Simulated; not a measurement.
## C$_{3}$H$_{10}$AlN: molecular dynamics (part 1 of 4)

C$_{3}$H$_{10}$AlN, SMILES CC(C)[NH][AlH2], computed with RKS r2SCAN/def2-SVP.

The geometry comes from this level: PBE0-D4/def2-TZVP. Figures and captions count atoms from 1; the log counts them from 0 in places.

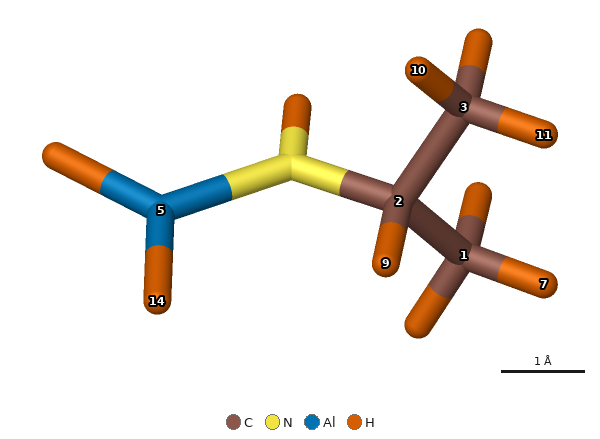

Fig. 1: The input geometry (stick view, seen at a tilt; atoms are numbered from 1 in the order of the input). Sticks mark near contacts. Bond lengths as drawn: Al–H 1.58 Å, Al–N 1.77 Å, C–C 1.52 Å, C–H 1.09 to 1.10 Å, C–N 1.45 Å and H–N 1.01 Å.

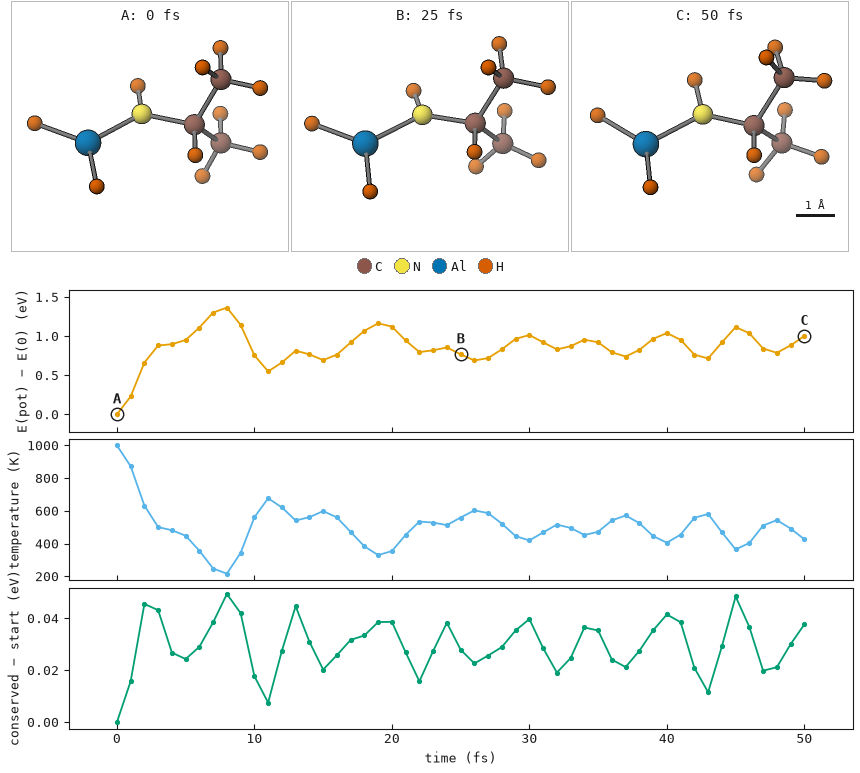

Fig. 2: Frames of the molecular dynamics (ball-and-stick, seen at a tilt) above the curves, on which the letters mark them. The trajectory kept here has 51 frames over 50 fs. The temperature starts at 1000 K, ranges from 217 to 1000 K and averages 494 K over the second half. The potential energy ends 1.001 eV above its first value. The conserved quantity stays within 0.049 eV. After an unweighted best fit of the last frame on the first, the root-mean-square displacement is 0.19 Å, and H11 has moved furthest (0.35 Å).

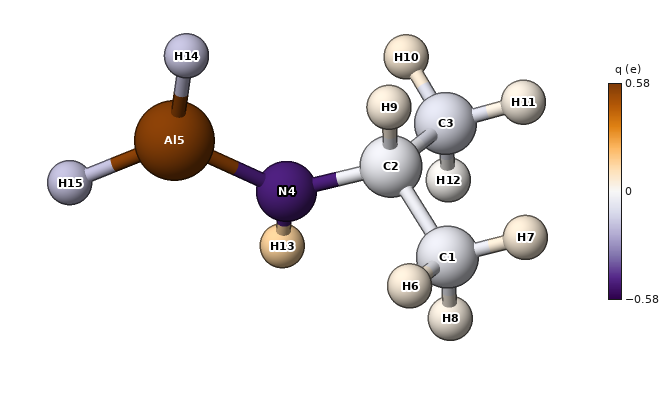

Fig. 3: Mulliken charges, as the colour of each atom (ball-and-stick view, seen at a tilt; atoms are numbered from 1 in the order of the input). By element: C −0.09 to −0.04, N −0.48, Al +0.56 and H −0.18 to +0.15 e.

The input that produced these results follows, with the program's output.

### Input file
```yaml
crystal:
  periodic: [false, false, false]
  atoms:
    - {symbol: C, position_ang: [-0.394127, -1.431825, -0.824475]}
    - {symbol: C, position_ang: [0.281770, -0.313032, -0.043440]}
    - {symbol: C, position_ang: [1.462763, 0.256571, -0.817541]}
    - {symbol: N, position_ang: [-0.664847, 0.726667, 0.321099]}
    - {symbol: Al, position_ang: [-1.158312, 1.255561, 1.933783]}
    - {symbol: H, position_ang: [-1.217620, -1.861051, -0.250523]}
    - {symbol: H, position_ang: [0.312188, -2.229449, -1.069275]}
    - {symbol: H, position_ang: [-0.802759, -1.047003, -1.764700]}
    - {symbol: H, position_ang: [0.663794, -0.737050, 0.893685]}
    - {symbol: H, position_ang: [1.965533, 1.033898, -0.238947]}
    - {symbol: H, position_ang: [2.190982, -0.521291, -1.061725]}
    - {symbol: H, position_ang: [1.122374, 0.702721, -1.757865]}
    - {symbol: H, position_ang: [-1.060047, 1.168264, -0.499203]}
    - {symbol: H, position_ang: [-0.501710, 0.521059, 3.174945]}
    - {symbol: H, position_ang: [-2.221785, 2.425262, 2.033681]}
basis:
  gaussian: {orbitals: def2-SVP}
hamiltonian: {xc: {name: r2SCAN}}
md: {timestep: 1 fs, n_steps: 50, ensemble: nve, temperature: 1000, initial_velocities: maxwell_boltzmann, seed: 302}
```

Run as:
```bash
dft run in.yaml --threads 4 --pin off --events-out ev --progress --plain --max-ram 10444MiB
```

### Log
```
Functional definition: r2SCAN
  name "r2SCAN"
  cite "Furness, Kaplan, Ning, Perdew & Sun, J. Phys. Chem. Lett. 11, 8208 (2020) doi:10.1021/acs.jpclett.0c02405"
  cite "Furness, Kaplan, Ning, Perdew & Sun, J. Phys. Chem. Lett. 11, 9248 (2020) doi:10.1021/acs.jpclett.0c03077"
  parent r2scan
  parameter k0 = 0.174
  parameter k1 = 0.065
  parameter a1 = 4.9479
  exchange = r2scan_x(k0 = k0, k1 = k1, a1 = a1)
  correlation = r2scan_c
1419 factors; their error is unknown
mean field evaluation 1: about -11339.5883 eV, gradient 7.3e1 eV
mean field evaluation 2: about -11298.4957 eV, gradient 1.3e2 eV
mean field evaluation 4: about -11352.3170 eV, gradient 8.2e0 eV
mean field evaluation 8: about -11352.5053 eV, gradient 2.3e-1 eV
mean field evaluation 16: about -11352.4330 eV, gradient 1.4e-4 eV
mean field -11352.43300095 eV, -417.1942178295 hartree, gradient 6.1e-5 eV, S^2 0.000000; 0 other end points of the search recorded, 0 dependent functions left out
the calculation of the forces begins
reference -11352.43301438 eV, -417.1942183230 hartree; 24, 24 occupied and 100, 100 virtual orbitals, 1419 factors
md step     0: t =     0.00 fs  T =  1000.0 K  F+E_penalty+E_count = -11352.43300095 eV  E_kin = 1.680380 eV  conserved = -11350.75262096 eV  (28 SCF iters)
these checks for a lower state are left out or cut short: starts, cluster_reference, orbital_swaps, neighbouring_geometries, increment
1419 factors; their error is unknown
mean field -11352.20367279 eV, -417.1857901750 hartree, gradient 7.5e-6 eV, S^2 0.000000; 0 other end points of the search recorded, 0 dependent functions left out
the calculation of the forces begins
reference -11352.20368621 eV, -417.1857906681 hartree; 24, 24 occupied and 100, 100 virtual orbitals, 1419 factors
md step     1: t =     1.00 fs  T =   872.9 K  F+E_penalty+E_count = -11352.20367279 eV  E_kin = 1.466812 eV  conserved = -11350.73686050 eV  (31 SCF iters)
[... from here on the SCF iterations and repeated set-up lines of each step are left out, up to the last step ...]
md step     2: t =     2.00 fs  T =   632.8 K  F+E_penalty+E_count = -11351.77033566 eV  E_kin = 1.063286 eV  conserved = -11350.70704934 eV  (31 SCF iters)
md step     3: t =     3.00 fs  T =   501.1 K  F+E_penalty+E_count = -11351.55153029 eV  E_kin = 0.842060 eV  conserved = -11350.70946994 eV  (31 SCF iters)
md step     4: t =     4.00 fs  T =   481.8 K  F+E_penalty+E_count = -11351.53546151 eV  E_kin = 0.809665 eV  conserved = -11350.72579602 eV  (31 SCF iters)
md step     5: t =     5.00 fs  T =   448.4 K  F+E_penalty+E_count = -11351.48181792 eV  E_kin = 0.753513 eV  conserved = -11350.72830456 eV  (31 SCF iters)
md step     6: t =     6.00 fs  T =   356.5 K  F+E_penalty+E_count = -11351.32259559 eV  E_kin = 0.599040 eV  conserved = -11350.72355554 eV  (31 SCF iters)
md step     7: t =     7.00 fs  T =   248.0 K  F+E_penalty+E_count = -11351.13081803 eV  E_kin = 0.416683 eV  conserved = -11350.71413465 eV  (30 SCF iters)
md step     8: t =     8.00 fs  T =   216.8 K  F+E_penalty+E_count = -11351.06748090 eV  E_kin = 0.364270 eV  conserved = -11350.70321133 eV  (31 SCF iters)
md step     9: t =     9.00 fs  T =   344.2 K  F+E_penalty+E_count = -11351.28904072 eV  E_kin = 0.578431 eV  conserved = -11350.71060992 eV  (31 SCF iters)
md step    10: t =    10.00 fs  T =   561.1 K  F+E_penalty+E_count = -11351.67771287 eV  E_kin = 0.942806 eV  conserved = -11350.73490731 eV  (31 SCF iters)
md step    11: t =    11.00 fs  T =   677.2 K  F+E_penalty+E_count = -11351.88311802 eV  E_kin = 1.138014 eV  conserved = -11350.74510384 eV  (31 SCF iters)
md step    12: t =    12.00 fs  T =   621.2 K  F+E_penalty+E_count = -11351.76893924 eV  E_kin = 1.043873 eV  conserved = -11350.72506585 eV  (31 SCF iters)
md step    13: t =    13.00 fs  T =   541.6 K  F+E_penalty+E_count = -11351.61804472 eV  E_kin = 0.910095 eV  conserved = -11350.70794954 eV  (31 SCF iters)
md step    14: t =    14.00 fs  T =   561.7 K  F+E_penalty+E_count = -11351.66541226 eV  E_kin = 0.943808 eV  conserved = -11350.72160424 eV  (31 SCF iters)
md step    15: t =    15.00 fs  T =   598.7 K  F+E_penalty+E_count = -11351.73841387 eV  E_kin = 1.006056 eV  conserved = -11350.73235751 eV  (31 SCF iters)
md step    16: t =    16.00 fs  T =   560.5 K  F+E_penalty+E_count = -11351.66863522 eV  E_kin = 0.941830 eV  conserved = -11350.72680535 eV  (31 SCF iters)
md step    17: t =    17.00 fs  T =   471.6 K  F+E_penalty+E_count = -11351.51344469 eV  E_kin = 0.792530 eV  conserved = -11350.72091517 eV  (31 SCF iters)
md step    18: t =    18.00 fs  T =   383.5 K  F+E_penalty+E_count = -11351.36355134 eV  E_kin = 0.644345 eV  conserved = -11350.71920609 eV  (30 SCF iters)
md step    19: t =    19.00 fs  T =   330.2 K  F+E_penalty+E_count = -11351.26886503 eV  E_kin = 0.554812 eV  conserved = -11350.71405320 eV  (31 SCF iters)
md step    20: t =    20.00 fs  T =   354.7 K  F+E_penalty+E_count = -11351.30998377 eV  E_kin = 0.596029 eV  conserved = -11350.71395497 eV  (31 SCF iters)
md step    21: t =    21.00 fs  T =   453.6 K  F+E_penalty+E_count = -11351.48798844 eV  E_kin = 0.762269 eV  conserved = -11350.72571983 eV  (31 SCF iters)
md step    22: t =    22.00 fs  T =   534.8 K  F+E_penalty+E_count = -11351.63558382 eV  E_kin = 0.898692 eV  conserved = -11350.73689214 eV  (30 SCF iters)
md step    23: t =    23.00 fs  T =   528.7 K  F+E_penalty+E_count = -11351.61357972 eV  E_kin = 0.888385 eV  conserved = -11350.72519425 eV  (31 SCF iters)
md step    24: t =    24.00 fs  T =   513.2 K  F+E_penalty+E_count = -11351.57670298 eV  E_kin = 0.862395 eV  conserved = -11350.71430814 eV  (31 SCF iters)
md step    25: t =    25.00 fs  T =   559.7 K  F+E_penalty+E_count = -11351.66522942 eV  E_kin = 0.940535 eV  conserved = -11350.72469424 eV  (31 SCF iters)
md step    26: t =    26.00 fs  T =   603.1 K  F+E_penalty+E_count = -11351.74351393 eV  E_kin = 1.013521 eV  conserved = -11350.72999303 eV  (31 SCF iters)
md step    27: t =    27.00 fs  T =   586.7 K  F+E_penalty+E_count = -11351.71286914 eV  E_kin = 0.985926 eV  conserved = -11350.72694326 eV  (30 SCF iters)
md step    28: t =    28.00 fs  T =   521.9 K  F+E_penalty+E_count = -11351.60066155 eV  E_kin = 0.876999 eV  conserved = -11350.72366300 eV  (31 SCF iters)
md step    29: t =    29.00 fs  T =   446.1 K  F+E_penalty+E_count = -11351.46684549 eV  E_kin = 0.749597 eV  conserved = -11350.71724835 eV  (31 SCF iters)
md step    30: t =    30.00 fs  T =   419.6 K  F+E_penalty+E_count = -11351.41796803 eV  E_kin = 0.705082 eV  conserved = -11350.71288607 eV  (31 SCF iters)
md step    31: t =    31.00 fs  T =   468.6 K  F+E_penalty+E_count = -11351.51151698 eV  E_kin = 0.787405 eV  conserved = -11350.72411185 eV  (31 SCF iters)
md step    32: t =    32.00 fs  T =   516.5 K  F+E_penalty+E_count = -11351.60136671 eV  E_kin = 0.867862 eV  conserved = -11350.73350520 eV  (31 SCF iters)
md step    33: t =    33.00 fs  T =   496.0 K  F+E_penalty+E_count = -11351.56141877 eV  E_kin = 0.833497 eV  conserved = -11350.72792150 eV  (31 SCF iters)
md step    34: t =    34.00 fs  T =   453.0 K  F+E_penalty+E_count = -11351.47733382 eV  E_kin = 0.761199 eV  conserved = -11350.71613446 eV  (32 SCF iters)
md step    35: t =    35.00 fs  T =   472.3 K  F+E_penalty+E_count = -11351.51092133 eV  E_kin = 0.793634 eV  conserved = -11350.71728738 eV  (32 SCF iters)
md step    36: t =    36.00 fs  T =   542.1 K  F+E_penalty+E_count = -11351.63940681 eV  E_kin = 0.910886 eV  conserved = -11350.72852075 eV  (32 SCF iters)
md step    37: t =    37.00 fs  T =   572.1 K  F+E_penalty+E_count = -11351.69264806 eV  E_kin = 0.961269 eV  conserved = -11350.73137903 eV  (31 SCF iters)
md step    38: t =    38.00 fs  T =   525.4 K  F+E_penalty+E_count = -11351.60791243 eV  E_kin = 0.882813 eV  conserved = -11350.72509979 eV  (29 SCF iters)
md step    39: t =    39.00 fs  T =   446.1 K  F+E_penalty+E_count = -11351.46679646 eV  E_kin = 0.749561 eV  conserved = -11350.71723542 eV  (31 SCF iters)
md step    40: t =    40.00 fs  T =   405.8 K  F+E_penalty+E_count = -11351.39304650 eV  E_kin = 0.681936 eV  conserved = -11350.71111044 eV  (31 SCF iters)
md step    41: t =    41.00 fs  T =   455.3 K  F+E_penalty+E_count = -11351.47922192 eV  E_kin = 0.765114 eV  conserved = -11350.71410789 eV  (31 SCF iters)
md step    42: t =    42.00 fs  T =   558.0 K  F+E_penalty+E_count = -11351.66933026 eV  E_kin = 0.937650 eV  conserved = -11350.73167982 eV  (31 SCF iters)
md step    43: t =    43.00 fs  T =   581.3 K  F+E_penalty+E_count = -11351.71787209 eV  E_kin = 0.976794 eV  conserved = -11350.74107818 eV  (31 SCF iters)
md step    44: t =    44.00 fs  T =   469.7 K  F+E_penalty+E_count = -11351.51264676 eV  E_kin = 0.789220 eV  conserved = -11350.72342716 eV  (31 SCF iters)
md step    45: t =    45.00 fs  T =   364.5 K  F+E_penalty+E_count = -11351.31663464 eV  E_kin = 0.612452 eV  conserved = -11350.70418245 eV  (31 SCF iters)
md step    46: t =    46.00 fs  T =   404.3 K  F+E_penalty+E_count = -11351.39525147 eV  E_kin = 0.679294 eV  conserved = -11350.71595753 eV  (31 SCF iters)
md step    47: t =    47.00 fs  T =   510.5 K  F+E_penalty+E_count = -11351.59062553 eV  E_kin = 0.857843 eV  conserved = -11350.73278221 eV  (31 SCF iters)
md step    48: t =    48.00 fs  T =   543.9 K  F+E_penalty+E_count = -11351.64542855 eV  E_kin = 0.913992 eV  conserved = -11350.73143626 eV  (31 SCF iters)
md step    49: t =    49.00 fs  T =   492.2 K  F+E_penalty+E_count = -11351.54958025 eV  E_kin = 0.827013 eV  conserved = -11350.72256680 eV  (31 SCF iters)
these checks for a lower state are left out or cut short: starts, cluster_reference, orbital_swaps, neighbouring_geometries, increment
1419 factors; their error is unknown
mean field -11351.43155847 eV, -417.1574154973 hartree, gradient 8.0e-6 eV, S^2 0.000000; 0 other end points of the search recorded, 0 dependent functions left out
the calculation of the forces begins
reference -11351.43157181 eV, -417.1574159874 hartree; 24, 24 occupied and 100, 100 virtual orbitals, 1419 factors
1419 factors; their error is unknown
mean field evaluation 416: about -11351.4795 eV, gradient 2.6e0 eV
mean field -11351.43155847 eV, -417.1574154972 hartree, gradient 2.2e-5 eV, S^2 0.000000; 1 other end points of the search recorded, 0 dependent functions left out
the calculation of the forces begins
reference -11351.43157181 eV, -417.1574159874 hartree; 24, 24 occupied and 100, 100 virtual orbitals, 1419 factors
md step    50: t =    50.00 fs  T =   426.5 K  F+E_penalty+E_count = -11351.43155847 eV  E_kin = 0.716643 eV  conserved = -11350.71491562 eV  (30 SCF iters)
Total energy: -11351.43157181 eV, -417.1574159874 hartree
Atom 0 at    -0.391075    -1.454831    -0.843326 Å, force    -0.957990    -0.539527     0.905998 eV/Å
Atom 1 at     0.259896    -0.329277    -0.031380 Å, force     4.328793    -0.452455     1.006779 eV/Å
Atom 2 at     1.502439     0.230433    -0.908250 Å, force    -1.554130     3.183373     0.709826 eV/Å
Atom 3 at    -0.557901     0.729206     0.383171 Å, force    -1.883028     2.283774    -0.673235 eV/Å
Atom 4 at    -1.226965     1.258232     1.962930 Å, force     0.344289     0.124438    -0.111111 eV/Å
Atom 5 at    -1.354395    -1.750690    -0.238758 Å, force     1.540982     0.091550    -1.355836 eV/Å
Atom 6 at     0.323765    -2.339160    -0.990152 Å, force    -0.992214     0.972248     0.262333 eV/Å
Atom 7 at    -0.668757    -1.045424    -1.857596 Å, force    -0.021576    -0.409369     0.716610 eV/Å
Atom 8 at     0.764228    -0.678699     1.001553 Å, force    -1.034304    -0.154975    -2.060612 eV/Å
Atom 9 at     2.120875     1.170474    -0.437460 Å, force    -1.093008    -2.715130    -0.615871 eV/Å
Atom 10 at     2.055397    -0.533181    -1.428299 Å, force     0.897915    -0.566745     0.133357 eV/Å
Atom 11 at     0.979765     0.782153    -1.743269 Å, force     0.224657    -0.358908     0.247285 eV/Å
Atom 12 at    -0.845742     1.406301    -0.389460 Å, force     0.385010    -1.295757     0.843712 eV/Å
Atom 13 at    -0.572915     0.625941     3.298411 Å, force    -0.346903     0.107601    -0.250139 eV/Å
Atom 14 at    -2.248197     2.490008     1.764142 Å, force     0.161504    -0.270120     0.240904 eV/Å
Dipole moment:    -0.008460    -0.060386    -0.207764 e Å
```

### Trajectory as extended XYZ (Å, eV, eV/Å), 51 frames, from step=0 to step=50
```
15
Properties=species:S:1:pos:R:3:forces:R:3 step=0 time_fs=0.0 energy=-11352.43300 temperature=1000.0
C    -0.3941   -1.4318   -0.8245    0.0561   0.0618   0.0694
C     0.2818   -0.3130   -0.0434   -0.0065   0.0077  -0.1699
C     1.4628    0.2566   -0.8175   -0.0667  -0.0505   0.0690
N    -0.6648    0.7267    0.3211    0.0491  -0.0546   0.1483
Al   -1.1583    1.2556    1.9338   -0.0972   0.1035   0.2893
H    -1.2176   -1.8611   -0.2505   -0.2406  -0.1302   0.1540
H     0.3122   -2.2294   -1.0693    0.1831  -0.2284  -0.0744
H    -0.8028   -1.0470   -1.7647   -0.1184   0.1010  -0.2641
H     0.6638   -0.7370    0.8937    0.1188  -0.1322   0.2751
H     1.9655    1.0339   -0.2389    0.1516   0.2268   0.1555
H     2.1910   -0.5213   -1.0617    0.2105  -0.2034  -0.0743
H     1.1224    0.7027   -1.7579   -0.0882   0.1283  -0.2637
H    -1.0600    1.1683   -0.4992   -0.1411   0.1578  -0.3421
H    -0.5017    0.5211    3.1749    0.0207  -0.0223   0.0351
H    -2.2218    2.4253    2.0337   -0.0312   0.0348  -0.0073
15
Properties=species:S:1:pos:R:3:forces:R:3 step=1 time_fs=1.0 energy=-11352.20367 temperature=872.9
C    -0.4056   -1.4377   -0.8236    1.4006   1.7274  -0.4960
C     0.2986   -0.3096   -0.0391   -0.9876  -0.6614   0.0421
C     1.4700    0.2629   -0.8248   -0.3004  -2.4663  -1.1435
N    -0.6685    0.7302    0.3234    0.0143   0.1510  -0.7313
Al   -1.1597    1.2579    1.9378   -0.0799   0.0335  -0.0091
H    -1.1935   -1.8575   -0.2796   -1.6064  -0.7847   1.1089
H     0.3167   -2.1880   -1.0472    0.7973  -1.1116  -0.2960
H    -0.7722   -1.0659   -1.7771   -0.3161   0.2344  -0.4536
H     0.6283   -0.8145    0.9077    0.1840   0.5881  -0.3179
H     1.9226    1.0134   -0.2568    1.2534   1.4669   1.1169
H     2.1980   -0.5834   -1.0794   -0.6080   1.1447   0.2378
H     1.1204    0.7258   -1.7662   -0.0156  -0.1569   0.0229
H    -1.0879    1.1516   -0.5283    0.3254  -0.2745   0.6138
H    -0.5268    0.5061    3.1568    0.1383  -0.1176   0.2562
H    -2.2175    2.4103    2.0158   -0.1994   0.2269   0.0487
```

Timing: the run behind this (15 atoms in its input) took 2.1 min (wall time) on 4 threads of Arm Neoverse V1. The host was shared with other jobs. The program was a development build.
